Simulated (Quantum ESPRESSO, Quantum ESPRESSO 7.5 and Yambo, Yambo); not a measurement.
# MgO (Fm-3m): one start, several treatments of the self-energy

Wanted: the gap of MgO (Fm-3m) under several approximations, with cost.

Program: Quantum ESPRESSO 7.5 and Yambo 5.3.0. Level of theory: PBE and many-body steps on it, plane waves. Results are calculated unless marked as measured.

**The experiments to reproduce.**

- Gap 7.83 eV: direct gap at Gamma, low temperature; bulk crystal (literature value) (quoted in “The Band-Gap Studies of Short-Period CdO/MgO Superlattices”, 2021, pmc:8035356).

### Step 1. Set-up

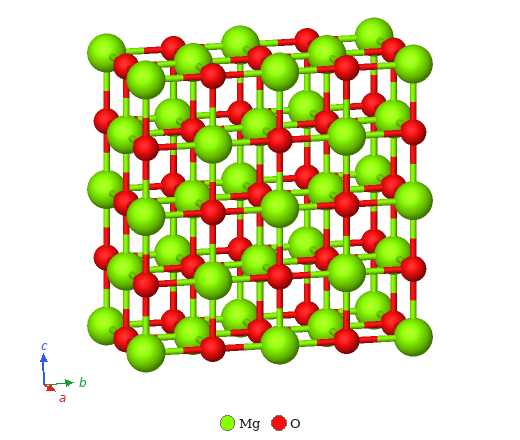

Start, viewed slightly off an axis; magnesium green, oxygen red. 1×2×2 cells are drawn. This picture shows the conventional cell, with its axes. Some periodic images of atoms are drawn too.

The cell and positions are those that the Materials Project relaxed with its own functionals (PBE, PBE+U or r2SCAN), kept fixed.

### Step 2. Empty states on the mesh, 6×6×6 mesh, 126 bands

This step: Quantum ESPRESSO 7.5; DFT, PBE, plane waves, norm-conserving pseudopotentials.

The sums over transitions need many empty states on a uniform mesh; this step solves for them.

The input, pw.in:

```
&control
  calculation = 'nscf'
  prefix = 'x'
  outdir = 'o'
  pseudo_dir = 'pseudo'
/
&system
  ibrav = 0
  nat = 2
  ntyp = 2
  ecutwfc = 76.0
  nbnd = 126
  force_symmorphic = .true.
/
&electrons
  conv_thr = 1e-9
  electron_maxstep = 80
  diago_full_acc = .true.
  diago_thr_init = 5e-6
/
ATOMIC_SPECIES
  Mg 24.305 Mg.upf
  O 15.999 O.upf
CELL_PARAMETERS angstrom
  -0.0000000000 2.0970013927 2.0970013927
  2.0970013927 -0.0000000000 2.0970013927
  2.0970013927 2.0970013927 -0.0000000000
ATOMIC_POSITIONS crystal
  Mg 0.0000000000 0.0000000000 0.0000000000
  O 0.5000000000 0.5000000000 0.5000000000
K_POINTS automatic
  6 6 6 0 0 0
```

Run with:

```sh
OMP_NUM_THREADS=1 mpirun -n 8 pw.x -nk 4 -in pw.in > pw.out
```

Output:

```text
Program PWSCF v.7.5 starts

     This program is part of the open-source Quantum ESPRESSO suite
     for quantum simulation of materials; please cite
         "P. Giannozzi et al., J. Phys.:Condens. Matter 21 395502 (2009);
         "P. Giannozzi et al., J. Phys.:Condens. Matter 29 465901 (2017);
         "P. Giannozzi et al., J. Chem. Phys. 152 154105 (2020);
     in publications or presentations arising from this work. More details at

     Atomic positions and unit cell read from directory:
     o/x.save/

     Message from routine setup:
[...]
132.2841 134.1713 134.1713 136.5977 138.1297 138.1297 139.8111 145.9649
     [... 4 further rows ...]
   181.4831 181.6616 181.7627 182.1221 182.1221 187.7192 190.5992 190.5992
   193.4104 193.4104 194.4572 197.4041 197.6155 197.6155

          k =-0.3536-0.3536 0.3536 (  1404 PWs)   bands (ev):

     [... further k-points ...]

     highest occupied, lowest unoccupied level (ev):     8.2133   13.1082

     XML data file, pseudopotentials, collected wavefunctions

=------------------------------------------------------------------------------=
   JOB DONE.
=------------------------------------------------------------------------------=
```

It took 3.4 s on 8 MPI ranks of Arm Neoverse V2, shared host; peak memory 0.37 GiB; 26 s of CPU time.

Numbers from this step:

| Quantity | Value |
| --- | --- |
| gap | 4.895 eV |
| k of the valence top | 0, 0, 0 |
| k of the conduction bottom | 0, 0, 0 |
| least direct gap | 4.895 eV |
| k points computed | 16 |
| lowest point of the top converged band, above the valence top | 182.5414 eV |

On this mesh the gap is 4.895 eV.

The density comes from a self-consistent run that is not shown.

### Step 3. Conversion and set-up

This step: Yambo 5.3.0; conversion and set-up on PBE, plane waves, norm-conserving pseudopotentials.

The states are converted to the many-body program's format and the q mesh is built.

Run with:

```sh
(cd o/x.save; p2y > p2y.log; mv SAVE ../..); yambo > setup.log
```

Output:

```text
 Yambo, version 5.3.0

 [02] CORE Variables Setup
 =========================

  [02.01] Unit cells
  ==================

  Cell kind             :  FCC
  Atoms in the cell     :  Mg  O
  number of Mg atoms    :  1
  number of O  atoms    :  1

  List of atomic masses
  Mass of Mg    :  24.30500
  Mass of O     :  15.99900

  List of atomic coordinates    : [cc]
  Mg1       :  0.000000  0.000000  0.000000  order 1
  O1       :  3.962758  3.962758  3.962758  order 2

  Alat factors          :  3.962758  3.962758  3.962758 [a.u.]
  Direct lattice volume :  124.4580 [a.u.]
[...]
Q [ 1]         [rlu]:  0.000000  0.000000  0.000000
 Q [ 2]         [rlu]:  0.26641E-17  0.26641E-17  0.16667
 Q [ 3]         [rlu]:  0.53282E-17  0.53282E-17  0.33333
[...]
Q [ 8]         [rlu]:  0.13140E-16  0.16667     -0.33333
 Q [ 9]         [rlu]: -0.33084E-16  0.16667     -0.16667
 Q [10]         [rlu]: -0.18077E-17  0.33333      0.33333
     [... 4 further rows ...]
 Q [15]         [rlu]:  0.166667  0.333333 -0.333333
 Q [16]         [rlu]:  0.166667 -0.500000 -0.333333

  [03.01] X indexes
  =================

   [03.01.01] Sigma indexes
   ========================

 [06] Game Over & Game summary
```

### Step 4. G0W0, Godby-Needs plasmon pole

Now the one-shot GW correction: screening in the RPA, then the self-energy of the levels asked for.

This step: G0W0 on PBE, plane waves, norm-conserving pseudopotentials.

The input, gw2.in:

```
HF_and_locXC
gw0
dyson
ppa
em1d
rim_cut
RandQpts= 1000000
RandGvec= 1 RL
EXXRLvcs= 76 Ry
VXCRLvcs= 304 Ry
Chimod= "HARTREE"
% BndsRnXp
 1 | 56 |
%
NGsBlkXp= 10.5 Ry
% LongDrXp
 1 | 1 | 1 |
%
% GbndRnge
 1 | 56 |
%
DysSolver= "n"
ExtendOut
PPAPntXp= 27.21138 eV
% QPkrange
 1 | 1 | 7 | 10 |
%
```

Run with:

```sh
OMP_NUM_THREADS=1 mpirun -n 8 yambo -F gw2.in -J gw2 -C gw2 > gw2.log
```

Output:

```text
 Yambo, version 5.3.0

 [02] CORE Variables Setup
 =========================

  [... cell, symmetries and grids as in the set-up ...]

  [02.05] Energies & Occupations
  ==============================

  [X] === General ===
  [X] Electronic Temperature                        :  0.000000  0.000000 [eV K]
  [X] Bosonic    Temperature                        :  0.000000  0.000000 [eV K]
  [X] Finite Temperature mode                       : no
  [X] El. density                                   :  0.86755E+24 [cm-3]
  [X] Fermi Level                                   :  8.213321 [eV]

  [X] === Gaps and Widths ===
  [X] Conduction Band Min                           :  4.894832 [eV]
  [X] Valence Band Max                              :  0.000000 [eV]
  [X] Filled Bands                                  :   8
  [X] Empty Bands                                   :    9  126
  [X] Direct Gap                                    :  4.894832 [eV]
  [X] Direct Gap localized at k                     :  1
  [X] Indirect Gap                                  :  4.894832 [eV]
  [X] Indirect Gap between kpts                     :  1  1
  [X] Last valence band width                       :  1.673727 [eV]
  [X] 1st conduction band width                     :  5.802527 [eV]

 [03] Transferred momenta grid and indexing
 ==========================================

 IBZ Q-points                                      :  16
 BZ  Q-points                                      :  216

 K/Q-points units:
 rlu = crystal or reduced units; cc = cartesian coordinates; iku = interal k-units

 Q [ 1]         [rlu]:  0.000000  0.000000  0.000000
 Q [ 2]         [rlu]:  0.26641E-17  0.26641E-17  0.16667
 Q [ 3]         [rlu]:  0.53282E-17  0.53282E-17  0.33333
 Q [ 4]         [rlu]:  0.13140E-16  0.13140E-16 -0.50000
 Q [ 5]         [rlu]:  0.16601E-16  0.16667      0.16667
 Q [ 6]         [rlu]:  0.26641E-17  0.16667      0.33333
 Q [ 7]         [rlu]:  0.75349E-16  0.16667      0.50000
 Q [ 8]         [rlu]:  0.13140E-16  0.16667     -0.33333
 Q [ 9]         [rlu]: -0.33084E-16  0.16667     -0.16667
 Q [10]         [rlu]: -0.18077E-17  0.33333      0.33333
     [... 4 further rows ...]
 Q [15]         [rlu]:  0.166667  0.333333 -0.333333
 Q [16]         [rlu]:  0.166667 -0.500000 -0.333333

 [04] Coloumb potential Random Integration (RIM)
 ===============================================

  [04.01] RIM initialization
  ==========================

  * Diagonal components only detected *

  8 x (sBL volume)        :  0.073816 [a.u.]
  sBZ random points       :  1000000
  Points outside the sBZ  :   7999624
  RL volume               :  1.993044 [a.u.]
  Integrated volume       :  1.993138 [a.u.]

  [04.02] RIM integrals
  =====================

  Gamma point sphere radius             :  0.076091 [a.u.]
  Points outside the sphere             :   799635
  [Int_sBZ(q=0) 1/q^2]*(Vol_sBZ)^(-1/3) =:  7.763403
                                 should be <:  7.795600

  Summary of Coulomb integrals for non-metallic bands |Q|[au] RIM/Bare

  Q [1] 0.100000E-4 0.995870 * Q [2] 0.228856 1.063761
  Q [5] 0.264260 1.062979 * Q [9] 0.373720 1.026387
  Q [6] 0.438225 1.018651 * Q [3] 0.457711 1.016124
  Q [10] 0.528520 1.013120 * Q [8] 0.575941 1.010916
  Q [14] 0.590903 1.010043 * Q [7] 0.647302 1.008142
  Q [11] 0.686567 1.007445 * Q [4] 0.686567 1.007625
  Q [12] 0.747439 1.006547 * Q [15] 0.781691 1.006011
  Q [13] 0.792779 1.005754 * Q [16] 0.835663 1.005109

 [WARNING] [Xp] User bands 1-56 break level degeneracy

 [05] Dipoles
 ============

  [05.01] Setup: observables and procedures
  =========================================

 [06] Dynamic Dielectric Matrix (PPA)
 ====================================

 [SLK-Inversion]  Pools        :  2
 [SLK-Inversion]  BLACS grid   :  2  2

 [WR./gw2//ndb.pp]---------------------------------------------------------------
  Brillouin Zone Q/K grids (IBZ/BZ)                :   16  216   16  216
  RL vectors                                       :  1893 [WF]
  Coulomb cutoff potential                         : none
  Electronic Temperature                           :  0.000000 [K]
  Bosonic    Temperature                           :  0.000000 [K]
  PPA    diel. fun.  energies                      : Perdew, Burke & Ernzerhof(X)+Perdew, Burke & Ernzerhof(C)
  wavefunctions                                    : Perdew, Burke & Ernzerhof(X)+Perdew, Burke & Ernzerhof(C)
  Global Gauge                                     : length
  X matrix size                                    :   65
  X band range                                     :    1   56
  X e/h energy range                               : -1.000000 -1.000000 [eV]
  X Time ordering                                  : R
  X Hxc Kernel                                     : HARTREE
  X Drude frequency                                :  0.000000  0.000000
  X poles                                          :  100.0000 [o/o]
  RL vectors in the sum                            :  1893
  [r,Vnl] included                                 : yes
  Field direction                                  :  0.577350E-5  0.577350E-5  0.577350E-5
  BZ energy Double Grid                            : no
  BZ energy DbGd points                            : 0
  BZ Q point size factor                           : -1.000000
  X Optical Averaged directions                    : none

 [07] Local Exchange-Correlation + Non-Local Fock
 ================================================

 [VXC] Plane waves :  11113
 [EXS] Plane waves :  1459

 QP @ state[ 1 ] K range:  1  1
 QP @ state[ 1 ] b range:   7  10

 [xc] Functional : Perdew, Burke & Ernzerhof(X)+Perdew, Burke & Ernzerhof(C)
 [xc] LIBXC used to calculate xc functional
  PP Number of Atomic Species                      :  2
  NLCC RL compoments                               :  11113
  PP Number of Atomic Species                      :  2
  NLCC RL compoments                               :  11113

 [xc] E_xc :  -11.59305 [Ha]
      E_xc :  -23.18610 [Ry]

  Local XC kind (lXC) : Perdew, Burke & Ernzerhof(X)+Perdew, Burke & Ernzerhof(C)
  Non-Local XC kind (nlXC) : Hartree-Fock

  Corrections @ K [1] :  [eV]
 <7|nlXC|7> = -25.54909 -0.18085E-17 <7|lXC|7> = -20.15372 -0.99397E-20
 <8|nlXC|8> = -25.54910 -0.63500E-18 <8|lXC|8> = -20.15372 -0.47203E-16
 <9|nlXC|9> = -8.992304 -0.20748E-17 <9|lXC|9> = -13.56135 -0.56639E-15
 <10|nlXC|10> = -3.742473 -0.18719E-18 <10|lXC|10> = -9.643180 -0.28323E-15

 [08] Dyson equation: Newton solver
 ==================================

  [08.01] G0W0 (W PPA)
  ====================

  [  GW  ] Bands range     :    1   56
  [GW/PPA] G damping       :  0.100000 [eV]

  QP @ state[ 1 ] K range:  1  1
  QP @ state[ 1 ] b range:   7  10

   Sc/G bands                                       :    1   56
   Sc/G damping                                     :  0.100000 ev
   Sc bands terminator                              : no
   Sx RL components                                 :  1459

   QP @ state[ 1 ] K range                          :  1  1
   QP @ state[ 1 ] b range                          :   7  10
   GF energies kind                                 : Perdew, Burke & Ernzerhof(X)+Perdew, Burke & Ernzerhof(C)
   GF WF`s kind                                     : Perdew, Burke & Ernzerhof(X)+Perdew, Burke & Ernzerhof(C)
   Xs energies kind                                 : Perdew, Burke & Ernzerhof(X)+Perdew, Burke & Ernzerhof(C)
   Xs WF`s kind                                     : Perdew, Burke & Ernzerhof(X)+Perdew, Burke & Ernzerhof(C)

 [11] Game Over & Game summary
```

Numbers from this step:

| Property | Result |
| --- | --- |
| G0W0 gap on the points computed | 7.023 eV |
| starting gap on the mesh | 4.895 eV |
| k of the valence top | 0, 0, 0 |
| k of the conduction bottom | 0, 0, 0 |
| least direct G0W0 gap on the computed points | 7.023 eV |
| Z at the valence top | 0.8074 |
| Z at the conduction bottom | 0.8546 |

The gap on the mesh goes from 4.89 eV to 7.02 eV, a correction of +2.13 eV.

(Continued in part 2 of 2.)

[Paths, hosts, dates, memory and timing lines, banners, echoed tables and standing remarks are left out of the program output.]

[Logs are printed without paths, hosts, clocks, repeated set-up lines and the standing remarks that a program may print on its own settings, such as how far it seeks lower states.]

[Runs of the session that timed out or met a known fault of the program may be left out.]

[Hosts, paths, dates, database ids (printed as entryN), source tags and the programs' standing remarks are cut or masked in the printed files.]
